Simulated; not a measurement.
# The cluster Te₂As+: trial inputs and their diagnosis

3 inputs were typed for the cluster Te₂As+. Each is run as it stands; the log then has to tell whether the result can be used.

Computed with an electronic-structure code, Gaussian basis. Level: the settings change from run to run.

6 further runs of the same task are left out: 6 set aside as unsound or not needed. Runs told in other sessions of the task aren't counted.

**1. The relaxed structure**

The geometry comes from an earlier relaxation with PBE0-D4 in a triple-zeta def2 set; it is a stationary point. Te takes a core potential in def2 sets; no spin-orbit term is included.

3 atoms, charge 1, spin multiplicity 1.

Atoms are counted from 1 here; the program's logs count them from 0.

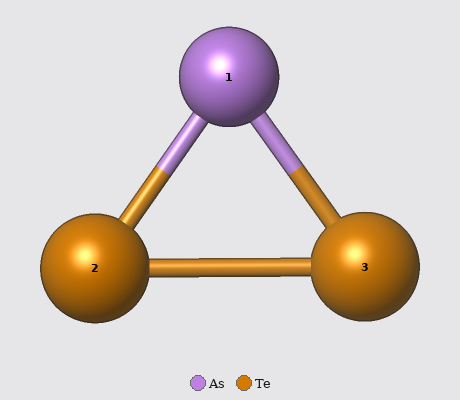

The structure; arsenic purple, tellurium orange; atoms are numbered from 1 in the order of the file.

Coordinates:

```xyz
3
charge 1, multiplicity 1
As   -0.55628    0.14550    1.20910
Te    0.72569   -1.37155   -0.24235
Te   -0.16941    1.22605   -0.96675
```

**2. Attempt 1**

in.yaml

```yaml
crystal:
  periodic: [false, false, false]
  atoms:
    - {symbol: As, position_ang: [-0.556281, 0.145502, 1.209098]}
    - {symbol: Te, position_ang: [0.725685, -1.371552, -0.242350]}
    - {symbol: Te, position_ang: [-0.169405, 1.226050, -0.966748]}
basis:
  gaussian: {orbitals: def2-SVP, fitting: {mean_field: cc-pVTZ-jkfit}}
total_charge: 1
hamiltonian: {xc: {name: revPBE0}}
scf: {lower_state_search: off}
```

Started as:

```console
$ dft run in.yaml --threads 4 --pin off --events-out ev --progress --plain --max-ram 3916MiB
```

Standard output:

```text
Functional definition: revPBE0
  name "revPBE0"
  cite "Zhang & Yang, Phys. Rev. Lett. 80, 890 (1998) doi:10.1103/PhysRevLett.80.890"
  cite "Adamo & Barone, J. Chem. Phys. 110, 6158 (1999) doi:10.1063/1.478522"
  cite "Perdew, Burke & Ernzerhof, Phys. Rev. Lett. 77, 3865 (1996) doi:10.1103/PhysRevLett.77.3865"
  parameter a = 0.25
  parameter kappa = 1.245
  parameter beta = 0.06672455060314922
  exchange = (1 - a)*pbe_x(kappa = kappa, mu = beta*pi^2/3) + a*exact_x
  correlation = pbe_c(beta = beta)
these checks for a lower state are left out or cut short: stability, starts, cluster_reference, orbital_swaps, neighbouring_geometries, increment
Error: <dir> the basis set cc-pVTZ-JKFIT has no functions for Te
```

Run time: 0.1 s. Hardware: 4 threads of Arm Neoverse V1, shared host.

**Diagnosis.** The program refused the input. The fitting set named has no entry for an element of this molecule. Cure: leave the fitting key out, or name a set that covers all elements and suits the basis.

**3. Attempt 2**

in.yaml

```yaml
crystal:
  periodic: [false, false, false]
  atoms:
    - {symbol: As, position_ang: [-0.556281, 0.145502, 1.209098]}
    - {symbol: Te, position_ang: [0.725685, -1.371552, -0.242350]}
    - {symbol: Te, position_ang: [-0.169405, 1.226050, -0.966748]}
basis:
  gaussian: {orbitals: def2-SVP, final_grid: {core_spheres: 1, valence_spheres: 1, degree: 1}}
total_charge: 1
hamiltonian: {xc: {name: PBE}}
scf: {omitted_lower_state_checks: [starts]}
```

Same command.

Standard output:

```text
Functional definition: PBE
  name "PBE"
  cite "Perdew, Burke & Ernzerhof, Phys. Rev. Lett. 77, 3865 (1996) doi:10.1103/PhysRevLett.77.3865"
  parent pbe
  parameter kappa = 0.804
  parameter beta = 0.06672455060314922
  exchange = pbe_x(kappa = kappa, mu = beta*pi^2/3)
  correlation = pbe_c(beta = beta)
these checks for a lower state are left out or cut short: starts
1003 factors; their error is unknown
mean field evaluation 1: about -75403.4182 eV, gradient 1.9e1 eV
mean field evaluation 2: about -75402.9002 eV, gradient 2.3e1 eV
mean field evaluation 4: about -75404.5914 eV, gradient 4.7e0 eV
mean field evaluation 8: about -75220.0075 eV, gradient 3.6e2 eV
mean field evaluation 16: about -75521.9833 eV, gradient 4.3e-1 eV
mean field evaluation 32: about -75560.0102 eV, gradient 1.8e1 eV
mean field -75585.76155677 eV, -2777.7255033421 hartree, gradient 2.3e-5 eV, S^2 0.000000; 0 other end points of the search recorded, 0 dependent functions left out
reference -75585.76160933 eV, -2777.7255052736 hartree; 40, 40 occupied and 44, 44 virtual orbitals, 1003 factors
Total energy: -75585.76160933 eV, -2777.7255052736 hartree
Checks for a lower state left out: starts
```

Run time: 1.4 s. Hardware: 4 threads of Arm Neoverse V1, shared host.

**Diagnosis.** The run converged, but a converged run isn't a right one. The integration grid is far too coarse. Its energy carries the error of the grid. To mend it, drop final_grid and take the default grid.

**4. Attempt 3**

in.yaml

```yaml
crystal:
  periodic: [false, false, false]
  atoms:
    - {symbol: As, position_ang: [-0.525785, 0.214513, 1.226043]}
    - {symbol: Te, position_ang: [0.561926, -1.247454, -0.263425]}
    - {symbol: Te, position_ang: [-0.134459, 1.174928, -0.920837]}
basis:
  gaussian: {orbitals: def2-mTZVP}
total_charge: 1
hamiltonian: {xc: {name: HF}}
correlation: {method: mp2, frozen_orbitals: {As: 0}}
scf: {omitted_lower_state_checks: [starts]}
```

The command is unchanged.

Standard output:

```text
Functional definition: HF
  name "HF"
  cite "Fock, Z. Phys. 61, 126 (1930) doi:10.1007/BF01340294"
  parent pbe
  exchange = exact_x
  correlation = 0
these checks for a lower state are left out or cut short: starts
Error: "frozen_orbitals" has no count for Te
```

It took 0.05 s on 4 threads of Arm Neoverse V1, shared host.

**Diagnosis.** Refused before any calculation. Frozen orbitals are typed for one element alone, and the program wants a count for each. Its coordinates are also moved off the relaxed structure (shortest distance 2.35 Å, against 2.46 Å), and have to be restored too. Fix: leave frozen_orbitals out, or give every element a count that its core really has.

**5. Summary**

```tsv
attempt	level	ended	cause	time
1	revPBE0/def2-SVP	refused	the fitting set named has no entry for an element of this molecule	0.1 s
2	PBE/def2-SVP	converged	the integration grid is far too coarse	1.4 s
3	MP2/def2-mTZVP	refused	frozen orbitals are typed for one element alone, and the program wants a count for each	0.05 s
```

2 refused, 1 converged. A refusal costs next to no computing time. The dangerous case is the input that converges on a wrong geometry, charge, spin, basis or grid: often only a look at the input shows it.
